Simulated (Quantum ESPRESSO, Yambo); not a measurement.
A series of runs on BaTiO3 (P4mm).

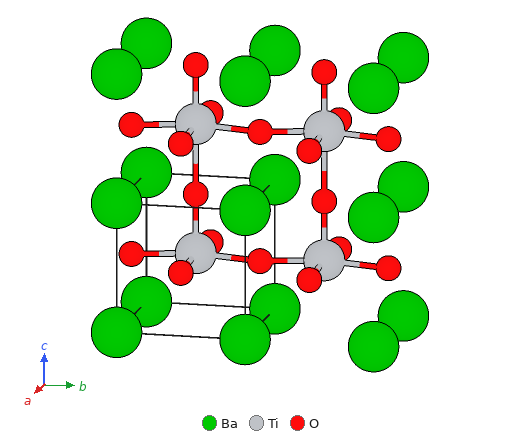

The structure (barium green, titanium light grey, oxygen red). 1×2×2 cells are drawn. Some periodic images of atoms are drawn too.

The structure is tetragonal, space group P4mm (No. 99). The conventional cell has a = 3.990 Å, b = 3.990 Å, c = 4.023 Å, α = 90.00°, β = 90.00°, γ = 90.00°. Nearest to Ba lie 12 O at 2.80 to 2.87 Å. Nearest to Ti lie 6 O at 1.84 to 2.18 Å. O has 2 Ti at 1.84 to 2.18 Å and 4 Ba at 2.82 Å nearest. Nearest to O lie 2 Ti at 2.00 Å and 4 Ba at 2.80 to 2.87 Å. Farther neighbours and most contacts between anions are not listed.

```xyz
5
Lattice="3.9905 0.0000 0.0000 0.0000 3.9905 0.0000 0.0000 0.0000 4.0230" Properties=species:S:1:pos:R:3 pbc="T T T"
Ba    0.0000    0.0000    0.0000
Ti    1.9952    1.9952    2.1000
O     1.9952    1.9952    3.9385
O     1.9952    0.0000    1.9632
O     0.0000    1.9952    1.9632
```

The cell and positions come from the Crystallography Open Database and are kept as given unless a step says otherwise. Spin-orbit coupling is left out unless a run names it.

Gaps on the mesh. One mesh (4×4×4), Godby-Needs plasmon pole, 165 bands in every cell; hydrostatic strain per length. Fractional positions are the same in all cells, though this structure has free coordinates, so these are clamped-ion slopes. Program: Yambo 5.3.0.

```csv
run,strain (%),PBE gap (eV),G0W0 gap (eV)
-2 %,-2,1.978,3.513
-1 %,-1,1.915,3.424
+0 %,0,1.851,3.332
+2 %,2,1.724,3.139
```

**Question.** Fit the last column against the strain by a parabola and predict the withheld run, +1 % (strain = 1). How good is the prediction?

A parabola y = a + b x + c x² by least squares on 4 rows; the slopes between neighbouring rows, -0.0897, -0.0918 and -0.0963 eV per %, show how far the series bends.

G0W0: 3.332 −0.0935 x −0.00135 x² eV, with an r.m.s. residual of 0.000 eV. It predicts 3.237 eV; the run gave 3.236 eV, a miss of −0.001 eV, 0 % of the range of the series. The prediction is good.

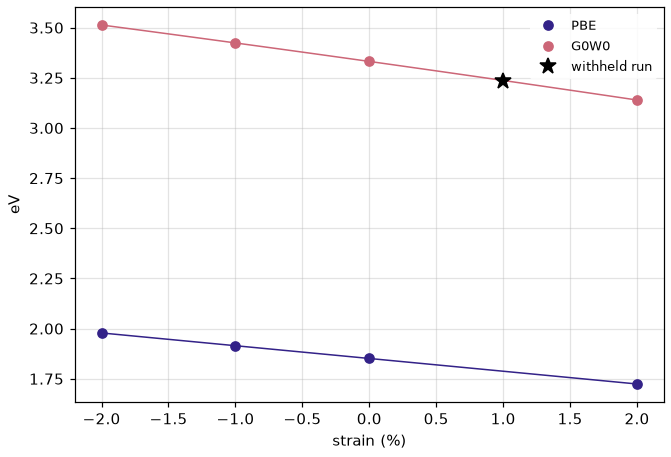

The fit and the withheld run.

At zero strain the slopes are −64 (PBE) and −94 (G0W0) meV per %. A change of 1 % in length is 3 % in volume, so the volume deformation potential of this gap is -3.12 eV in G0W0.

Limits: not at the basis limit; no spin-orbit coupling; coarse k mesh.

Measured cost of this study's runs, whether or not they are used above (PBE, BaTiO3, 5 atoms, cutoff 76 Ry), all on 4 MPI ranks of Arm Neoverse N1, shared host:

| program | run | k-mesh | bands | runs | wall time |
| --- | --- | --- | --- | --- | --- |
| Quantum ESPRESSO's pw.x | SCF | 6×6×6 | – | 5 | 47 to 53 s each |
| Quantum ESPRESSO's pw.x | states at fixed density | 4×4×4 | 165 | 5 | 58 to 63 s each |

Each time is that of one step. Some steps read the files of earlier runs, which need not all be listed here.

[Paths, hosts, dates, memory and timing lines, banners, echoed tables and standing remarks are left out of the program output.]

[Logs are printed without paths, hosts, clocks, repeated set-up lines and the standing remarks that a program may print on its own settings, such as how far it seeks lower states.]

[Runs of the session that timed out or met a known fault of the program may be left out.]

[Hosts, paths, dates, database ids (printed as entryN), source tags and the programs' standing remarks are cut or masked in the printed files.]

[This study's Quantum ESPRESSO runs used version 7.5.]
